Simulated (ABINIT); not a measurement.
Two runs on GaP (F-43m).

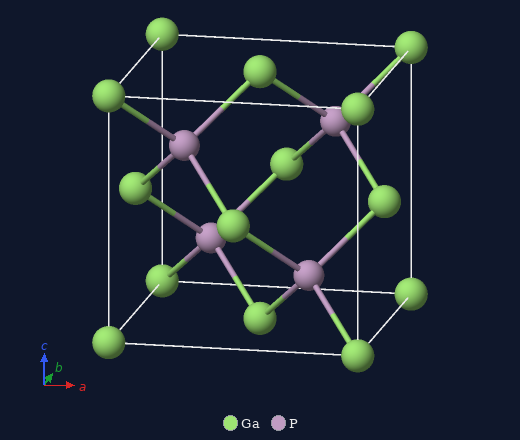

The structure (gallium green, phosphorus pink). Bonds to atoms that aren't drawn are left out. Some periodic images of atoms are drawn too.

```xyz
2
Lattice="0.0000 2.7252 2.7252 2.7252 0.0000 2.7252 2.7252 2.7252 0.0000" Properties=species:S:1:pos:R:3 pbc="T T T"
Ga    0.0000    0.0000    0.0000
P     1.3626    1.3626    1.3626
```

The cell and positions come from the Crystallography Open Database and are kept as given unless a step says otherwise.

The first (ABINIT, G0W0 on PBE, norm-conserving files, 4×4×4 mesh, 161 bands, screening to 195.9 eV, Godby-Needs plasmon pole) moved the gap on the mesh from 1.65 eV to 2.26 eV.

**Question.** What gap does the second give (ABINIT, evGW0 on PBE, norm-conserving files, 4×4×4 mesh, 161 bands, screening to 195.9 eV, Godby-Needs plasmon pole, carried to self-consistency)?

2.35 eV, that is +0.09 eV from the first. Updating the levels in G widens the gap a little.

A denser mesh or path gives a starting gap of 1.59 eV: the GW mesh misses a band edge, so its gaps are not the fundamental one.

The 4×4×4 mesh is coarse for this cell, which bears on the long-range parts of exchange and screening.

Measured cost of this study's runs, whether or not they are used above (ABINIT, PBE, GaP, 2 atoms, cutoff 45 Ha), all on 4 MPI ranks of Arm Neoverse V1, shared host:

| run | k-mesh | bands | screening cutoff | frequencies | runs | wall time |
| --- | --- | --- | --- | --- | --- | --- |
| SCF | 6×6×6 | – | – | – | 1 | 17 s |
| states at fixed density | 4×4×4 | 169 | – | – | 1 | 1.7 min |
| screening | 4×4×4 | 161 | 7.2 Ha | plasmon pole | 1 | 61 s |
| G0W0 self-energy | 4×4×4 | 161 | 7.2 Ha | plasmon pole | 1 | 19 s |
| evGW0 self-energy, one cycle | 4×4×4 | 161 | 7.2 Ha | plasmon pole | 4 | 2.6 min each |

Each time is that of one step. Some steps read the files of earlier runs, which need not all be listed here.

[Paths, hosts, dates, memory and timing lines, banners, echoed tables and standing remarks are left out of the program output.]

[Logs are printed without paths, hosts, clocks, repeated set-up lines and the standing remarks that a program may print on its own settings, such as how far it seeks lower states.]

[Runs of the session that timed out or met a known fault of the program may be left out.]

[Hosts, paths, dates, database ids (printed as entryN), source tags and the programs' standing remarks are cut or masked in the printed files.]

[G0W0 gaps are taken among the corrected bands and points alone; a level outside them can change the order at an edge.]

[Where the unnamed code stands beside ABINIT at settings called matched, ABINIT's density can come from a denser mesh and the files from another edition; pairs whose starting gaps differed by over 0.03 eV were left out, so agreement reads better than it is.]
